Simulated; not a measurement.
# Cu: a two-dimensional strain map

This session takes Cu and sets out to map the energy over biaxial and axial strain.

Method: DFT PBEsol, scalar-relativistic, plane waves, PAW.

## Step 1: The system as given

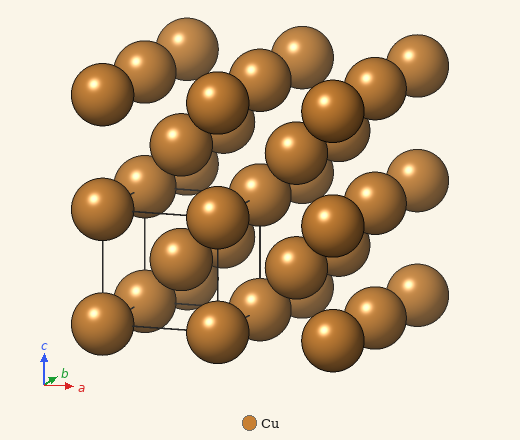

The starting structure, seen slightly off an axis (copper orange). 2×2×2 cells are drawn. Atoms on the faces are drawn again on the opposite ones. The cell drawn here is the conventional one.

As a file:

```cif
data_structure
_symmetry_space_group_name_H-M 'P 1'
_symmetry_Int_Tables_number 1
_cell_length_a 2.4611
_cell_length_b 2.4611
_cell_length_c 2.4611
_cell_angle_alpha 108.218
_cell_angle_beta 108.218
_cell_angle_gamma 112.008
_cell_volume 11.46
loop_
_atom_site_label
_atom_site_type_symbol
_atom_site_fract_x
_atom_site_fract_y
_atom_site_fract_z
_atom_site_occupancy
Cu1 Cu 0.00000 0.00000 0.00000 1
```

It goes back to an entry of the Materials Project, which need not be the stable form.

No relaxation comes first: the listed cell is the starting point.

## Step 2: The reference cell

Reference values: F = -6588.7351 eV; pressure -1.43 GPa; largest force 0.000 eV/Å; gap on the mesh none (metal). It was computed beforehand with the settings of the runs below.

## Step 3: Setting up a two-dimensional strain map

The cell is strained by p along both x and y and by q along z, with fractional coordinates fixed.

## Step 4: At p = -0.050, q = -0.050

File input.yaml:

```yaml
crystal:
  lattice:
    - [-1.370653654, 1.370653654, 1.3072773775]
    - [1.370653654, -1.370653654, 1.3072773775]
    - [1.370653654, 1.370653654, -1.3072773775]
  atoms:
    - { symbol: Cu, position: [0.0, 0.0, 0.0] }
basis:
  ecutwfc: 420
kpoints:
  mp_grid: { grid: [24, 24, 24] }
hamiltonian:
  xc: pbesol
scf:
  occupations: { method: gaussian, width: 0.15 }
output:
  forces: true
  stress: true
  eigenvalues: true
```

Command:

```sh
> dft run input.yaml --threads 1 --pin off --max-ram 2560MiB --backend cpu --events-out ev --progress --plain --runs-dir out
```

The program printed (excerpt; [...] marks lines left out):

```text
Warning: RAYON_NUM_THREADS=1 ignored (pool sized by the plan → 1); use --threads N
[...]
Pseudopotentials: kind: paw
Pseudopotential: Cu, paw, valence charge 19, recommended cutoff 420 eV (normal), Cu.paw
Functional definition: PBEsol
[...]
Crystal: 1 atoms, lattice volume = 9.824 Å³
Basis set: ecut = 420 eV, 193 PW (Γ), exchange–correlation on 32×32×32 points (8 copies of the dense FFT grid, shifted against one another)
Bands: 14, of which v1, the nominal top of the filled ones, is band 10 counted from 1 (9 counted from 0)
Symmetry: 16 space group operations
Space group: I4/mmm (ITA 139), of the structure as read, at distance tolerance 2.1e-5 Å
k-points: 1063 of 13824
[...]
SCF converged after 6 iterations
Free energy (F): -6588.592593 eV
[...]
E sigma→0 (E₀):  -6588.590866 eV
Entropy (-TS):   -0.003454 eV (-3.454 meV/atom)
Fermi energy:    20.991586 eV
[...]
--- Forces (eV/Å), atoms counted from 1 ---
  atom   1  Cu     0.00000000     0.00000000     0.00000000
[...]
--- Stress (GPa, compression-positive) ---
       34.338633       0.000000      -0.000000
        0.000000      34.338633       0.000000
       -0.000000       0.000000      34.871445
  P = ⅓ Tr σ = 34.5162 GPa (345.162 kbar)
--- Band table (eV; the first three rows and the last of 1063) ---
  k-point 0: bands = ["-91.8204", "-49.2204", "-49.2158", "-49.2158", "9.9874", "17.0398", "17.2911", "17.2911", "18.4039", "18.6740", "47.3040", "47.3040", "48.6285", "52.1295"]
[...]
```

Run time: 19 s. Hardware: 1 thread of Intel Xeon at 2.50GHz (Skylake/Cascade Lake), shared host; peak memory 0.46 GiB.

## Step 5: At p = -0.050, q = 0.000

input.yaml: that of step 4 with these lines changed.

```diff
@@ -2,5 +2,5 @@
   lattice:
-    - [-1.370653654, 1.370653654, 1.3072773775]
-    - [1.370653654, -1.370653654, 1.3072773775]
-    - [1.370653654, 1.370653654, -1.3072773775]
+    - [-1.370653654, 1.370653654, 1.37608145]
+    - [1.370653654, -1.370653654, 1.37608145]
+    - [1.370653654, 1.370653654, -1.37608145]
   atoms:
```

Command:

```sh
> dft run input.yaml --threads 1 --pin off --max-ram 2560MiB --backend cpu --events-out ev --progress --plain --runs-dir out
```

The program printed (excerpt; [...] marks lines left out):

```text
[...]
SCF converged after 6 iterations
Free energy (F): -6588.679079 eV
[...]
E sigma→0 (E₀):  -6588.677188 eV
Entropy (-TS):   -0.003781 eV (-3.781 meV/atom)
Fermi energy:    19.677500 eV
[...]
--- Forces (eV/Å), atoms counted from 1 ---
  atom   1  Cu     0.00000000     0.00000000     0.00000000
[...]
--- Stress (GPa, compression-positive) ---
       19.575430      -0.000000       0.000000
        0.000000      19.575430      -0.000000
        0.000000      -0.000000      19.579516
  P = ⅓ Tr σ = 19.5768 GPa (195.768 kbar)
--- Band table (eV; the first three rows and the last of 1063) ---
  k-point 0: bands = ["-92.9661", "-50.3846", "-50.3846", "-50.3844", "9.1313", "16.0948", "16.0948", "16.1135", "17.3485", "17.3682", "45.9271", "46.0210", "46.0210", "50.4502"]
[...]
```

It took 18 s on 1 thread of Intel Xeon at 2.50GHz (Skylake/Cascade Lake), shared host; peak memory 0.46 GiB.

## Step 6: Point p = -0.050, q = 0.050

input.yaml: that of step 5 with these lines changed.

```diff
@@ -2,5 +2,5 @@
   lattice:
-    - [-1.370653654, 1.370653654, 1.37608145]
-    - [1.370653654, -1.370653654, 1.37608145]
-    - [1.370653654, 1.370653654, -1.37608145]
+    - [-1.370653654, 1.370653654, 1.4448855225]
+    - [1.370653654, -1.370653654, 1.4448855225]
+    - [1.370653654, 1.370653654, -1.4448855225]
   atoms:
```

Command:

```sh
> dft run input.yaml --threads 1 --pin off --max-ram 2560MiB --backend cpu --events-out ev --progress --plain --runs-dir out
```

The program printed (excerpt; [...] marks lines left out):

```text
[...]
SCF converged after 6 iterations
Free energy (F): -6588.724058 eV
[...]
E sigma→0 (E₀):  -6588.722092 eV
Entropy (-TS):   -0.003933 eV (-3.933 meV/atom)
Fermi energy:    18.491636 eV
[...]
--- Forces (eV/Å), atoms counted from 1 ---
  atom   1  Cu     0.00000000    -0.00000000     0.00000000
[...]
--- Stress (GPa, compression-positive) ---
        8.011380       0.000000       0.000000
        0.000000       8.011380       0.000000
        0.000000       0.000000       8.929519
  P = ⅓ Tr σ = 8.3174 GPa (83.174 kbar)
--- Band table (eV; the first three rows and the last of 1063) ---
  k-point 0: bands = ["-94.0029", "-51.4399", "-51.4399", "-51.4368", "8.3642", "15.0422", "15.0422", "15.2641", "16.1469", "16.3785", "43.5919", "44.6192", "44.6192", "47.6568"]
[...]
```

Run time: 18 s. Hardware: 1 thread of Intel Xeon at 2.50GHz (Skylake/Cascade Lake), shared host; peak memory 0.47 GiB.

## Step 7: At p = 0.000, q = -0.050

input.yaml: that of step 6 with these lines changed.

```diff
@@ -2,5 +2,5 @@
   lattice:
-    - [-1.370653654, 1.370653654, 1.4448855225]
-    - [1.370653654, -1.370653654, 1.4448855225]
-    - [1.370653654, 1.370653654, -1.4448855225]
+    - [-1.44279332, 1.44279332, 1.3072773775]
+    - [1.44279332, -1.44279332, 1.3072773775]
+    - [1.44279332, 1.44279332, -1.3072773775]
   atoms:
```

Command:

```sh
> dft run input.yaml --threads 1 --pin off --max-ram 2560MiB --backend cpu --events-out ev --progress --plain --runs-dir out
```

The program printed (excerpt; [...] marks lines left out):

```text
Warning: RAYON_NUM_THREADS=1 ignored (pool sized by the plan → 1); use --threads N
[...]
[... 3 set-up lines as earlier in the session ...]
[...]
Crystal: 1 atoms, lattice volume = 10.885 Å³
Basis set: ecut = 420 eV, 201 PW (Γ), exchange–correlation on 36×36×36 points (8 copies of the dense FFT grid, shifted against one another)
[...]
--- Forces (eV/Å), atoms counted from 1 ---
  atom   1  Cu     0.00000000    -0.00000000     0.00000000
[...]
--- Stress (GPa, compression-positive) ---
        7.591965       0.000000      -0.000000
        0.000000       7.591965      -0.000000
        0.000000       0.000000       9.054879
  P = ⅓ Tr σ = 8.0796 GPa (80.796 kbar)
--- Band table (eV; the first three rows and the last of 1063) ---
  k-point 0: bands = ["-94.0567", "-51.5008", "-51.4895", "-51.4895", "8.3259", "14.7794", "15.2427", "15.2427", "15.9197", "16.4209", "43.0092", "43.0092", "46.0283", "47.3128"]
[...]
```

Run time: 16 s. Hardware: 1 thread of Intel Xeon at 2.50GHz (Skylake/Cascade Lake), shared host; peak memory 0.47 GiB.

## Step 8: p = 0.000, q = 0.050

input.yaml: that of step 7 with these lines changed.

```diff
@@ -2,5 +2,5 @@
   lattice:
-    - [-1.44279332, 1.44279332, 1.3072773775]
-    - [1.44279332, -1.44279332, 1.3072773775]
-    - [1.44279332, 1.44279332, -1.3072773775]
+    - [-1.44279332, 1.44279332, 1.4448855225]
+    - [1.44279332, -1.44279332, 1.4448855225]
+    - [1.44279332, 1.44279332, -1.4448855225]
   atoms:
```

Command:

```sh
> dft run input.yaml --threads 1 --pin off --max-ram 2560MiB --backend cpu --events-out ev --progress --plain --runs-dir out
```

The program printed (excerpt; [...] marks lines left out):

```text
[...]
SCF converged after 6 iterations
Free energy (F): -6588.716811 eV
[...]
E sigma→0 (E₀):  -6588.714455 eV
Entropy (-TS):   -0.004711 eV (-4.711 meV/atom)
Fermi energy:    16.181022 eV
[...]
--- Forces (eV/Å), atoms counted from 1 ---
  atom   1  Cu     0.00000000     0.00000000     0.00000000
[...]
--- Stress (GPa, compression-positive) ---
       -8.307805       0.000000       0.000000
        0.000000      -8.307805       0.000000
        0.000000       0.000000      -8.293490
  P = ⅓ Tr σ = -8.3030 GPa (-83.030 kbar)
--- Band table (eV; the first three rows and the last of 1063) ---
  k-point 0: bands = ["-96.0243", "-53.4893", "-53.4893", "-53.4892", "6.8905", "13.1602", "13.1602", "13.1657", "14.1671", "14.1729", "41.0374", "41.0686", "41.0686", "43.8451"]
[...]
```

Run time: 23 s. Hardware: 1 thread of Intel Xeon at 2.50GHz (Skylake/Cascade Lake), shared host; peak memory 0.48 GiB.

## Step 9: p = 0.050, q = -0.050

input.yaml: that of step 8 with these lines changed.

```diff
@@ -2,5 +2,5 @@
   lattice:
-    - [-1.44279332, 1.44279332, 1.4448855225]
-    - [1.44279332, -1.44279332, 1.4448855225]
-    - [1.44279332, 1.44279332, -1.4448855225]
+    - [-1.514932986, 1.514932986, 1.3072773775]
+    - [1.514932986, -1.514932986, 1.3072773775]
+    - [1.514932986, 1.514932986, -1.3072773775]
   atoms:
```

Command:

```sh
> dft run input.yaml --threads 1 --pin off --max-ram 2560MiB --backend cpu --events-out ev --progress --plain --runs-dir out
```

The program printed (excerpt; [...] marks lines left out):

```text
Warning: RAYON_NUM_THREADS=1 ignored (pool sized by the plan → 1); use --threads N
[...]
[... 3 set-up lines as earlier in the session ...]
[...]
Crystal: 1 atoms, lattice volume = 12.001 Å³
Basis set: ecut = 420 eV, 241 PW (Γ), exchange–correlation on 36×36×36 points (8 copies of the dense FFT grid, shifted against one another)
[...]
--- Forces (eV/Å), atoms counted from 1 ---
  atom   1  Cu     0.00000000     0.00000000    -0.00000000
[...]
--- Stress (GPa, compression-positive) ---
       -8.212868       0.000000       0.000000
        0.000000      -8.212868      -0.000000
        0.000000      -0.000000      -5.682565
  P = ⅓ Tr σ = -7.3694 GPa (-73.694 kbar)
--- Band table (eV; the first three rows and the last of 1063) ---
  k-point 0: bands = ["-95.9811", "-53.4564", "-53.4392", "-53.4392", "6.9228", "12.8588", "13.4724", "13.4724", "13.7821", "14.4492", "38.8740", "38.8740", "42.4879", "43.2447"]
[...]
```

It took 22 s on 1 thread of Intel Xeon at 2.50GHz (Skylake/Cascade Lake), shared host; peak memory 0.47 GiB.

## Step 10: p = 0.050, q = 0.000

input.yaml: that of step 9 with these lines changed.

```diff
@@ -2,5 +2,5 @@
   lattice:
-    - [-1.514932986, 1.514932986, 1.3072773775]
-    - [1.514932986, -1.514932986, 1.3072773775]
-    - [1.514932986, 1.514932986, -1.3072773775]
+    - [-1.514932986, 1.514932986, 1.37608145]
+    - [1.514932986, -1.514932986, 1.37608145]
+    - [1.514932986, 1.514932986, -1.37608145]
   atoms:
```

Command:

```sh
> dft run input.yaml --threads 1 --pin off --max-ram 2560MiB --backend cpu --events-out ev --progress --plain --runs-dir out
```

The program printed (excerpt; [...] marks lines left out):

```text
[...]
SCF converged after 6 iterations
Free energy (F): -6588.676527 eV
[...]
E sigma→0 (E₀):  -6588.674176 eV
Entropy (-TS):   -0.004702 eV (-4.702 meV/atom)
Fermi energy:    15.179497 eV
[...]
--- Forces (eV/Å), atoms counted from 1 ---
  atom   1  Cu     0.00000000     0.00000000    -0.00000000
[...]
--- Stress (GPa, compression-positive) ---
      -13.360667       0.000000       0.000000
        0.000000     -13.360667       0.000000
        0.000000      -0.000000     -13.255269
  P = ⅓ Tr σ = -13.3255 GPa (-133.255 kbar)
--- Band table (eV; the first three rows and the last of 1063) ---
  k-point 0: bands = ["-96.9124", "-54.3940", "-54.3856", "-54.3856", "6.2498", "12.0898", "12.4505", "12.4505", "13.0108", "13.3955", "38.2045", "38.2045", "41.1296", "41.6341"]
[...]
```

Run time: 18 s. Hardware: 1 thread of Intel Xeon at 2.50GHz (Skylake/Cascade Lake), shared host; peak memory 0.48 GiB.

## Step 11: Point p = 0.050, q = 0.050

input.yaml: that of step 10 with these lines changed.

```diff
@@ -2,5 +2,5 @@
   lattice:
-    - [-1.514932986, 1.514932986, 1.37608145]
-    - [1.514932986, -1.514932986, 1.37608145]
-    - [1.514932986, 1.514932986, -1.37608145]
+    - [-1.514932986, 1.514932986, 1.4448855225]
+    - [1.514932986, -1.514932986, 1.4448855225]
+    - [1.514932986, 1.514932986, -1.4448855225]
   atoms:
```

Command:

```sh
> dft run input.yaml --threads 1 --pin off --max-ram 2560MiB --backend cpu --events-out ev --progress --plain --runs-dir out
```

The program printed (excerpt; [...] marks lines left out):

```text
[...]
SCF converged after 6 iterations
Free energy (F): -6588.614666 eV
[...]
E sigma→0 (E₀):  -6588.612239 eV
Entropy (-TS):   -0.004855 eV (-4.855 meV/atom)
Fermi energy:    14.219207 eV
[...]
--- Forces (eV/Å), atoms counted from 1 ---
  atom   1  Cu     0.00000000     0.00000000    -0.00000000
[...]
--- Stress (GPa, compression-positive) ---
      -17.193438       0.000000       0.000000
        0.000000     -17.193438       0.000000
        0.000000       0.000000     -17.691314
  P = ⅓ Tr σ = -17.3594 GPa (-173.594 kbar)
--- Band table (eV; the first three rows and the last of 1063) ---
  k-point 0: bands = ["-97.7559", "-55.2442", "-55.2406", "-55.2406", "5.6470", "11.3881", "11.5477", "11.5477", "12.2684", "12.4367", "37.5702", "37.5702", "38.8369", "39.7929"]
[...]
```

Run time: 20 s. Hardware: 1 thread of Intel Xeon at 2.50GHz (Skylake/Cascade Lake), shared host; peak memory 0.49 GiB.

[end of part 1 of 3]
